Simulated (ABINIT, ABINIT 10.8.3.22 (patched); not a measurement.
# How slowly RPA converges: CaF2 (Fluorite)

Aim: the RPA correlation energy of CaF2 (Fluorite) as bands and response cutoff rise.

Method: LDA and many-body steps on it, plane waves, in ABINIT 10.8.3.22 (patched build).

## 1. The structure

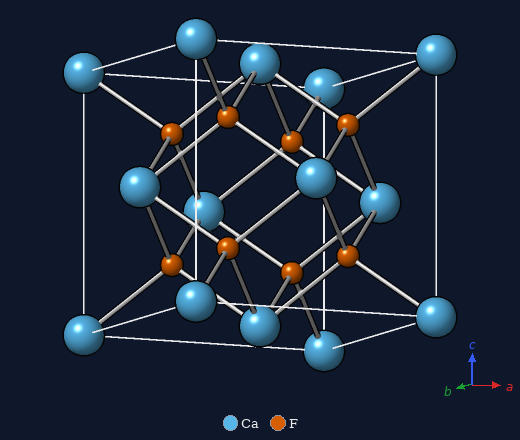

The starting structure, seen from a free direction (calcium blue, fluorine orange). This picture shows the conventional cell, with its axes. Some periodic images of atoms are drawn too.

The cell and positions come from the Crystallography Open Database and are kept as given unless a step says otherwise.

## 2. Empty states on the mesh, 4×4×4 mesh, 145 bands

This step: ABINIT 10.8.3.22 (patched build); DFT, LDA, plane waves, norm-conserving pseudopotentials.

The sums over transitions need many empty states on a uniform mesh; this step solves for them.

Contents of run.abi:

```
acell 3*1.0 Angstrom
rprim 
  0.000000000000 2.731000000000 2.731000000000
  2.731000000000 0.000000000000 2.731000000000
  2.731000000000 2.731000000000 -0.000000000000
ntypat 2
znucl 20 9
natom 3
typat 1 2 2
xred 
  0.000000000000 0.000000000000 0.000000000000
  0.250000000000 0.250000000000 0.250000000000
  0.750000000000 0.750000000000 0.750000000000
pp_dirpath "pseudos"
pseudos "Ca.upf, F.upf"
ecut 36
ngkpt 4 4 4
nshiftk 1
shiftk 0 0 0
kptopt 1
chksymbreak 0
iscf -2
irdden 1
istwfk *1
nband 145
nbdbuf 12
tolwfr 1e-09
nstep 60
prtvol 0
indata_prefix "in"
outdata_prefix "out"
tmpdata_prefix "tmp"
```

Started as:

```sh
$ abinit run.abi > log
```

Numbers of over 12 decimals in the logs are rounded to 6 here.

What it wrote:

```text
.Version 10.8.3.22 of ABINIT. v10.8.2 released Aug 2026.

 Symmetries : space group Fm -3 m (#225); Bravais cF (face-center cubic)
[... echo of the input left out ...]
== DATASET  1 ==================================================================
-   mpi_nproc: 1, omp_nthreads: -1 (-1 if OMP is not activated)

--- !DatasetInfo
iteration_state: {dtset: 1, }
dimensions: {natom: 3, nkpt: 8, mband: 145, nsppol: 1, nspinor: 1, nspden: 1, mpw: 2874, }
cutoff_energies: {ecut:  36.0, pawecutdg:  -1.0, }
electrons: {nelect:   2.40000000E+01, charge:   0.00000000E+00, occopt:   1.00000000E+00, tsmear:   1.00000000E-02, }

 Real(R)+Recip(G) space primitive vectors, cartesian coordinates (Bohr,Bohr^-1):
 R(1)=  0.0000000  5.1608420  5.1608420  G(1)= -0.0968834  0.0968834  0.0968834
 R(2)=  5.1608420  0.0000000  5.1608420  G(2)=  0.0968834 -0.0968834  0.0968834
 R(3)=  5.1608420  5.1608420  0.0000000  G(3)=  0.0968834  0.0968834 -0.0968834
 Unit cell volume ucvol=  2.7491073E+02 bohr^3
 Angles (23,13,12)=  6.00000000E+01  6.00000000E+01  6.00000000E+01 degrees

 getcut: wavevector=  0.0000  0.0000  0.0000  ngfft=  40  40  40
         ecut(hartree)=     36.000   => boxcut(ratio)=   2.02912

--- Pseudopotential description ------------------------------------------------
- Ca Generated using ONCVPSP code by D. R. Hamann
- 20.00000  10.00000  180309                  znucl, zion, pspdat
12 -1012 2 -1 1724                            pspcod,pspxc,lmax,lloc,mmax
     nproj     2     2     2
  pspatm : epsatm=   12.51424511
         --- l  ekb(1:nproj) -->
             0   10.026170    0.975458
             1    2.942990    0.445396
             2   -3.490458   -1.115963
 pspatm: atomic psp has been read  and splines computed

- F Generated using ONCVPSP code by D. R. Hamann
-  9.00000   7.00000  201202                  znucl, zion, pspdat
12 -1012 2 -1 824                             pspcod,pspxc,lmax,lloc,mmax
     nproj     2     2     1
  pspatm : epsatm=    4.94580260
         --- l  ekb(1:nproj) -->
[...]
2   -2.364936
 pspatm: atomic psp has been read  and splines computed

--------------------------------------------------------------------------------

================================================================================
 prteigrs : about to open file out_EIG
 Non-SCF case, kpt    1 (  0.00000  0.00000  0.00000), residuals and eigenvalues=
  7.76E-11  8.19E-11  7.75E-11  1.12E-10  3.33E-10  7.68E-10  1.10E-10  1.54E-10
  5.82E-10  1.85E-10  1.73E-10  4.71E-10  3.51E-11  1.61E-10  1.67E-10  1.05E-10
  2.19E-10  1.52E-10  6.31E-11  6.29E-11  6.85E-10  6.85E-11  8.94E-11  4.33E-10
[...]
5.80E-04
 -1.2773E+00 -6.8833E-01 -6.5831E-01 -5.8570E-01 -5.8570E-01 -5.8570E-01
 -5.1568E-02 -5.1568E-02 -5.1568E-02  1.8025E-02  1.8025E-02  1.8025E-02
  2.8283E-01  3.6068E-01  3.6068E-01  4.3939E-01  4.3939E-01  4.3939E-01
[...]
4.2229E+00  4.2229E+00  4.2229E+00  4.2400E+00  4.2400E+00  4.2400E+00
  4.2808E+00  4.2808E+00  4.4047E+00  4.4060E+00  4.4117E+00  4.4121E+00
  4.4357E+00
 prteigrs : prtvol=0 or 1, do not print more k-points.

--- !ResultsGS
iteration_state: {dtset: 1, }
comment   : Summary of ground state results
lattice_vectors:
- [  0.0000000,   5.1608420,   5.1608420, ]
- [  5.1608420,   0.0000000,   5.1608420, ]
- [  5.1608420,   5.1608420,  -0.0000000, ]
lattice_lengths: [   7.29853,    7.29853,    7.29853, ]
lattice_angles: [ 60.000,  60.000,  60.000, ] # degrees, (23, 13, 12)
lattice_volume:   2.7491073E+02
convergence: {deltae:  0.000E+00, res2:  0.000E+00, residm:  9.920E-10, diffor:  0.000E+00, }
etotal    :  -8.80996353E+01
entropy   :   0.00000000E+00
fermie    :   2.74869346E-02
cartesian_stress_tensor: null
pressure_GPa: null
xred      :
- [  0.0000E+00,   0.0000E+00,   0.0000E+00, Ca]
- [  2.5000E-01,   2.5000E-01,   2.5000E-01,  F]
- [  7.5000E-01,   7.5000E-01,   7.5000E-01,  F]
cartesian_forces: null
force_length_stats: {min: null, max: null, mean: null, }

 Integrated electronic density in atomic spheres:
 ------------------------------------------------
 Atom  Sphere_radius  Integrated_density
[...]
================================================================================

 ----iterations are completed or convergence reached----

 Mean square residual over all n,k,spin=   32.431E-11; max=  99.199E-11
 reduced coordinates (array xred) for    3 atoms
[...]
0.250000000000      0.250000000000      0.250000000000
       0.750000000000      0.750000000000      0.750000000000

 cartesian coordinates (angstrom) at end:
    1      0.000000     0.000000     0.000000
    2      1.365500     1.365500     1.365500
    3      4.096500     4.096500     4.096500
 length scales=  1.889726125908  1.889726125908  1.889726125908 bohr
              =  1.000000000000  1.000000000000  1.000000000000 angstroms
 prteigrs : about to open file out_EIG
 Eigenvalues (hartree) for nkpt=   8  k points:
 kpt#   1, nband=145, wtk=  0.01563, kpt=  0.0000  0.0000  0.0000 (reduced coord)
[...]
4.14116    4.16765    4.16765    4.16765    4.22288    4.22288    4.22288    4.24004
   4.24004    4.24004    4.28080    4.28080    4.40472    4.40602    4.41167    4.41212
   4.43572
 prteigrs : prtvol=0 or 1, do not print more k-points.

== END DATASET(S) ==============================================================
================================================================================

 -outvars: echo values of variables after computation  --------
            nband         145
             nkpt           8
          spgroup         225
 [... the other variables as echoed above ...]

 Calculation completed.
```

It took 97 s on 1 MPI rank of Arm Neoverse V1, shared host; peak memory 0.12 GiB.

This step gave:

```
gap                                                           : 6.948 eV
k of the valence top                                          : 0.5, 0.5, 0
k of the conduction bottom                                    : 0, 0, 0
least direct gap                                              : 7.206 eV
k points computed                                             : 8
lowest point of the top converged band, above the valence top : 111.3308 eV
```

On this mesh the gap is 6.948 eV.

The density comes from a self-consistent run that is not shown.

## 3. RPA energy: 4×4×4 mesh, 31 bands, screening to 43.5 eV

The RPA dielectric matrix is built and inverted for each q.

This step: RPA screening on LDA, plane waves, norm-conserving pseudopotentials.

Edit run.abi of step 2 so:

```diff
@@ -21,10 +21,15 @@
 chksymbreak 0
-iscf -2
-irdden 1
 istwfk *1
-nband 145
-nbdbuf 12
-tolwfr 1e-09
-nstep 60
-prtvol 0
+occopt 1
+irdwfk 1
+optdriver 3
+nband 31
+ecuteps 1.6
+inclvkb 2
+awtr 1
+symchi 1
+gwcalctyp 1
+nfreqre 0
+nfreqim 8
+gwrpacorr 1
 indata_prefix "in"
```

Started as:

```sh
$ abinit run.abi > log
```

What it wrote:

```text
.Version 10.8.3.22 of ABINIT. v10.8.2 released Aug 2026.

 Symmetries : space group Fm -3 m (#225); Bravais cF (face-center cubic)
[... echo of the input left out ...]
== DATASET  1 ==================================================================
-   mpi_nproc: 1, omp_nthreads: -1 (-1 if OMP is not activated)

--- !DatasetInfo
iteration_state: {dtset: 1, }
dimensions: {natom: 3, nkpt: 8, mband: 31, nsppol: 1, nspinor: 1, nspden: 1, mpw: 2874, }
cutoff_energies: {ecut:  36.0, pawecutdg:  -1.0, }
electrons: {nelect:   2.40000000E+01, charge:   0.00000000E+00, occopt:   1.00000000E+00, tsmear:   1.00000000E-02, }

 SCREENING: Calculation of the susceptibility and dielectric matrices

 Based on a program developped by R.W. Godby, V. Olevano, G. Onida, and L. Reining.
 Incorporated in ABINIT by V. Olevano, G.-M. Rignanese, and M. Torrent.
.Using double precision arithmetic ; gwpc =  8

[... cell and pseudopotentials left out ...]
--------------------------------------------------------------------------------

 ==== K-mesh for the wavefunctions ====
 Number of points in the irreducible wedge :     8
[... list of points left out ...]
 Together with 48 symmetry operations and time-reversal symmetry
 yields    64 points in the full Brillouin Zone.

 ==== Q-mesh for the screening function ====
 Number of points in the irreducible wedge :     8
[... list of points left out ...]
 Together with 48 symmetry operations and time-reversal symmetry
 yields    64 points in the full Brillouin Zone.

 setmesh: FFT mesh size selected  =    24x   24x   24
          total number of points  =        13824

 vcoul_init : cutoff-mode = AUXILIARY_FUNCTION
 q-points for optical limit:   1
     1)      0.000010    0.000020    0.000030

- screening: taking advantage of time-reversal symmetry
- Maximum band index for partially occupied states nbvw = 12
- Remaining bands to be divided among processors   nbcw = 19
- Number of bands treated by each node ~19

 Number of electrons calculated from density =   24.0000; Expected =   24.0000
 average of density, n =  0.087301
 r_s =    1.3984
 omega_plasma =   28.5013 [eV]

 calculating chi0 at frequencies [eV] :
  1    0.000000E+00    0.000000E+00
  2    0.000000E+00    1.343289E+03
  3    0.000000E+00    2.404413E+02
[...]
8    0.000000E+00    3.079585E+00
  9    0.000000E+00    5.512287E-01

--------------------------------------------------------------------------------
  q-point number  1        q = ( 0.000000, 0.000000, 0.000000) [r.l.u.]
--------------------------------------------------------------------------------
[... chi0 elements left out ...]
  [... further frequencies ...]

 For q-point:  0.000010 0.000020 0.000030
  dielectric constant =   2.2461
  dielectric constant without local fields =   2.3515

  Average fulfillment of the sum rule on Im[epsilon] for q-point    1 :     27.71  [%]
[... wings left out ...]
  q-point number  2        q = ( 0.250000, 0.000000, 0.000000) [r.l.u.]
--------------------------------------------------------------------------------
[... chi0 elements left out ...]
  [... further frequencies ...]

  Average fulfillment of the sum rule on Im[epsilon] for q-point    2 :     43.97  [%]

 [... 6 further q-points ...]
```

Elapsed: 11 s, on 1 MPI rank; peak memory 0.17 GiB.

Numbers from this step:

```yaml
eps_infinity_with_local_fields_on_this_mesh_along_the_program_s_q_direction: 2.246
the_same_without_local_fields: 2.352
plasma_frequency: 28.50 eV
plane_waves_in_the_screening_matrix: 27
rpa_correlation_energy: -5.389 eV
```

Local fields lower ε∞ by 4 %. On a Γ-centred mesh this coarse the value itself is usually too large, while a short band sum pulls it down.

## 4. RPA energy: 4×4×4 mesh, 54 bands, screening to 70.7 eV

Edit run.abi of step 3 so:

```diff
@@ -25,4 +25,4 @@
 optdriver 3
-nband 31
-ecuteps 1.6
+nband 54
+ecuteps 2.6
 inclvkb 2
```

Started as:

```sh
$ abinit run.abi > log
```

What it wrote:

```text
.Version 10.8.3.22 of ABINIT. v10.8.2 released Aug 2026.

 Symmetries : space group Fm -3 m (#225); Bravais cF (face-center cubic)
[... echo of the input left out ...]
== DATASET  1 ==================================================================
-   mpi_nproc: 1, omp_nthreads: -1 (-1 if OMP is not activated)

--- !DatasetInfo
iteration_state: {dtset: 1, }
dimensions: {natom: 3, nkpt: 8, mband: 54, nsppol: 1, nspinor: 1, nspden: 1, mpw: 2874, }
cutoff_energies: {ecut:  36.0, pawecutdg:  -1.0, }
electrons: {nelect:   2.40000000E+01, charge:   0.00000000E+00, occopt:   1.00000000E+00, tsmear:   1.00000000E-02, }

 SCREENING: Calculation of the susceptibility and dielectric matrices

 Based on a program developped by R.W. Godby, V. Olevano, G. Onida, and L. Reining.
 Incorporated in ABINIT by V. Olevano, G.-M. Rignanese, and M. Torrent.
.Using double precision arithmetic ; gwpc =  8

[... cell and pseudopotentials left out ...]
--------------------------------------------------------------------------------

 ==== K-mesh for the wavefunctions ====
 Number of points in the irreducible wedge :     8
[...]
- Number of bands treated by each node ~42

 Number of electrons calculated from density =   24.0000; Expected =   24.0000
 average of density, n =  0.087301
 r_s =    1.3984
 omega_plasma =   28.5013 [eV]

 calculating chi0 at frequencies [eV] :
  1    0.000000E+00    0.000000E+00
  2    0.000000E+00    1.343289E+03
  3    0.000000E+00    2.404413E+02
[...]
8    0.000000E+00    3.079585E+00
  9    0.000000E+00    5.512287E-01

--------------------------------------------------------------------------------
  q-point number  1        q = ( 0.000000, 0.000000, 0.000000) [r.l.u.]
--------------------------------------------------------------------------------
[... chi0 elements left out ...]
  [... further frequencies ...]

 For q-point:  0.000010 0.000020 0.000030
  dielectric constant =   2.2551
  dielectric constant without local fields =   2.4107

  Average fulfillment of the sum rule on Im[epsilon] for q-point    1 :     44.77  [%]
[... wings left out ...]
  q-point number  2        q = ( 0.250000, 0.000000, 0.000000) [r.l.u.]
--------------------------------------------------------------------------------
[... chi0 elements left out ...]
  [... further frequencies ...]

  Average fulfillment of the sum rule on Im[epsilon] for q-point    2 :     58.28  [%]

 [... 6 further q-points ...]
```

Run time: 27 s. Hardware: 1 MPI rank; peak memory 0.19 GiB.

Numbers from this step:

```
ε∞ with local fields, on this mesh, along the program's q direction : 2.255
the same without local fields                                       : 2.411
plasma frequency                                                    : 28.50 eV
plane waves in the screening matrix                                 : 59
RPA correlation energy                                              : -11.57 eV
```

## 5. RPA energy: 4×4×4 mesh, 90 bands, screening to 108.8 eV

Edit run.abi of step 4 so:

```diff
@@ -25,4 +25,4 @@
 optdriver 3
-nband 54
-ecuteps 2.6
+nband 90
+ecuteps 4
 inclvkb 2
```

Started as:

```sh
$ abinit run.abi > log
```

What it wrote:

```text
.Version 10.8.3.22 of ABINIT. v10.8.2 released Aug 2026.

 Symmetries : space group Fm -3 m (#225); Bravais cF (face-center cubic)
[... echo of the input left out ...]
== DATASET  1 ==================================================================
-   mpi_nproc: 1, omp_nthreads: -1 (-1 if OMP is not activated)

--- !DatasetInfo
iteration_state: {dtset: 1, }
dimensions: {natom: 3, nkpt: 8, mband: 90, nsppol: 1, nspinor: 1, nspden: 1, mpw: 2874, }
cutoff_energies: {ecut:  36.0, pawecutdg:  -1.0, }
[...]
[... chi0 elements left out ...]
  [... further frequencies ...]

 For q-point:  0.000010 0.000020 0.000030
  dielectric constant =   2.2491
  dielectric constant without local fields =   2.4285

  Average fulfillment of the sum rule on Im[epsilon] for q-point    1 :     60.19  [%]
[... wings left out ...]
  q-point number  2        q = ( 0.250000, 0.000000, 0.000000) [r.l.u.]
--------------------------------------------------------------------------------
[... chi0 elements left out ...]
  [... further frequencies ...]

  Average fulfillment of the sum rule on Im[epsilon] for q-point    2 :     70.45  [%]

 [... 6 further q-points ...]
```

Run time: 68 s. Hardware: 1 MPI rank; peak memory 0.28 GiB.

Numbers from this step:

| Item | Value |
| --- | --- |
| ε∞ with local fields, on this mesh, along the program's q direction | 2.249 |
| the same without local fields | 2.429 |
| plasma frequency | 28.50 eV |
| plane waves in the screening matrix | 113 |
| RPA correlation energy | -17.73 eV |

## 6. RPA energy: 4×4×4 mesh, 133 bands, screening to 144.2 eV

Edit run.abi of step 5 so:

```diff
@@ -25,4 +25,4 @@
 optdriver 3
-nband 90
-ecuteps 4
+nband 133
+ecuteps 5.3
 inclvkb 2
```

Started as:

```sh
$ abinit run.abi > log
```

What it wrote:

```text
.Version 10.8.3.22 of ABINIT. v10.8.2 released Aug 2026.

 Symmetries : space group Fm -3 m (#225); Bravais cF (face-center cubic)
[... echo of the input left out ...]
== DATASET  1 ==================================================================
-   mpi_nproc: 1, omp_nthreads: -1 (-1 if OMP is not activated)

--- !DatasetInfo
iteration_state: {dtset: 1, }
dimensions: {natom: 3, nkpt: 8, mband: 133, nsppol: 1, nspinor: 1, nspden: 1, mpw: 2874, }
cutoff_energies: {ecut:  36.0, pawecutdg:  -1.0, }
[...]
[... chi0 elements left out ...]
  [... further frequencies ...]

 For q-point:  0.000010 0.000020 0.000030
  dielectric constant =   2.2481
  dielectric constant without local fields =   2.4330

  Average fulfillment of the sum rule on Im[epsilon] for q-point    1 :     69.40  [%]
[... wings left out ...]
  q-point number  2        q = ( 0.250000, 0.000000, 0.000000) [r.l.u.]
--------------------------------------------------------------------------------
[... chi0 elements left out ...]
  [... further frequencies ...]

  Average fulfillment of the sum rule on Im[epsilon] for q-point    2 :     77.42  [%]

 [... 6 further q-points ...]
```

It took 2.8 min on 1 MPI rank; peak memory 0.44 GiB.

This step gave:

| Item | Value |
| --- | --- |
| ε∞ with local fields, on this mesh, along the program's q direction | 2.248 |
| the same without local fields | 2.433 |
| plasma frequency | 28.50 eV |
| plane waves in the screening matrix | 169 |
| RPA correlation energy | -22.10 eV |

## 7. RPA energy: 4×4×4 mesh, 54 bands, screening to 136.1 eV, 4 frequencies

Edit run.abi of step 6 so:

```diff
@@ -25,4 +25,4 @@
 optdriver 3
-nband 133
-ecuteps 5.3
+nband 54
+ecuteps 5
 inclvkb 2
@@ -32,3 +32,3 @@
 nfreqre 0
-nfreqim 8
+nfreqim 4
 gwrpacorr 1
```

Started as:

```sh
$ abinit run.abi > log
```

What it wrote:

```text
.Version 10.8.3.22 of ABINIT. v10.8.2 released Aug 2026.

 Symmetries : space group Fm -3 m (#225); Bravais cF (face-center cubic)
[... echo of the input left out ...]
== DATASET  1 ==================================================================
-   mpi_nproc: 1, omp_nthreads: -1 (-1 if OMP is not activated)

--- !DatasetInfo
iteration_state: {dtset: 1, }
dimensions: {natom: 3, nkpt: 8, mband: 54, nsppol: 1, nspinor: 1, nspden: 1, mpw: 2874, }
cutoff_energies: {ecut:  36.0, pawecutdg:  -1.0, }
[...]
[... chi0 elements left out ...]
  [... further frequencies ...]

 For q-point:  0.000010 0.000020 0.000030
  dielectric constant =   2.2374
  dielectric constant without local fields =   2.4107

  Average fulfillment of the sum rule on Im[epsilon] for q-point    1 :     42.06  [%]
[... wings left out ...]
  q-point number  2        q = ( 0.250000, 0.000000, 0.000000) [r.l.u.]
--------------------------------------------------------------------------------
[... chi0 elements left out ...]
  [... further frequencies ...]

  Average fulfillment of the sum rule on Im[epsilon] for q-point    2 :     56.98  [%]

 [... 6 further q-points ...]
```

Wall time 37 s (1 MPI rank); peak memory 0.22 GiB.

Numbers from this step:

- ε∞ with local fields, on this mesh, along the program's q direction: 2.237
- the same without local fields: 2.411
- plasma frequency: 28.50 eV
- plane waves in the screening matrix: 137
- RPA correlation energy: -15.00 eV

## 8. The rungs together

Times are wall times on 1 MPI rank of Arm Neoverse V1, shared host, good to a factor of about two.

```csv
bands,cutoff (eV),plane waves,frequencies,E_c (eV/atom),time
31,43.5,27,8,-1.796,11 s
54,70.7,59,8,-3.857,27 s
90,108.8,113,8,-5.911,68 s
133,144.2,169,8,-7.367,2.8 min
54,136.1,137,4,-4.999,37 s
```

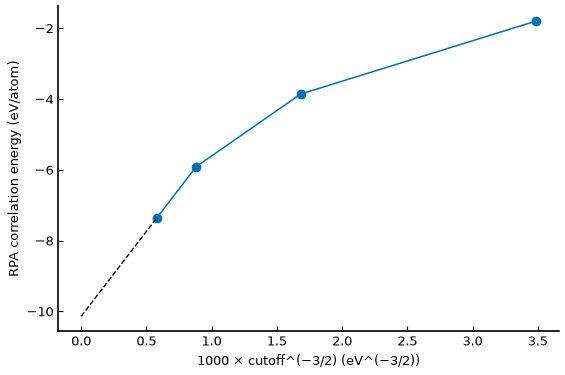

Correlation energy against the cutoff to the power −3/2; dashed, the line to the limit.

## 9. Results

```
4×4×4 mesh, 31 bands, screening to 43.5 eV   : -1.796 eV/atom
4×4×4 mesh, 54 bands, screening to 70.7 eV   : -3.857 eV/atom
4×4×4 mesh, 90 bands, screening to 108.8 eV  : -5.911 eV/atom
4×4×4 mesh, 133 bands, screening to 144.2 eV : -7.367 eV/atom
limit by the two highest rungs               : -10.14 eV/atom
```

In words: Rows off the diagonal of bands and cutoff are checks and stay out of the ladder. The energy is still falling: −1.456 eV/atom over the last rung. A line in cutoff^(−3/2) puts the limit near -10.14 eV/atom, 38 % beyond the top rung; the pair below gives -8.17, so the estimate is rough. The value holds the valence electrons of these pseudopotentials alone, on one mesh; differences between structures converge far faster than the total.

[Paths, hosts, dates, memory and timing lines, banners, echoed tables and standing remarks are left out of the program output.]

[Logs are printed without paths, hosts, clocks, repeated set-up lines and the standing remarks that a program may print on its own settings, such as how far it seeks lower states.]

[Runs of the session that timed out or met a known fault of the program may be left out.]

[Hosts, paths, dates, database ids (printed as entryN), source tags and the programs' standing remarks are cut or masked in the printed files.]

[G0W0 gaps are taken among the corrected bands and points alone; a level outside them can change the order at an edge.]

[Where the unnamed code stands beside ABINIT at settings called matched, ABINIT's density can come from a denser mesh and the files from another edition; pairs whose starting gaps differed by over 0.03 eV were left out, so agreement reads better than it is.]
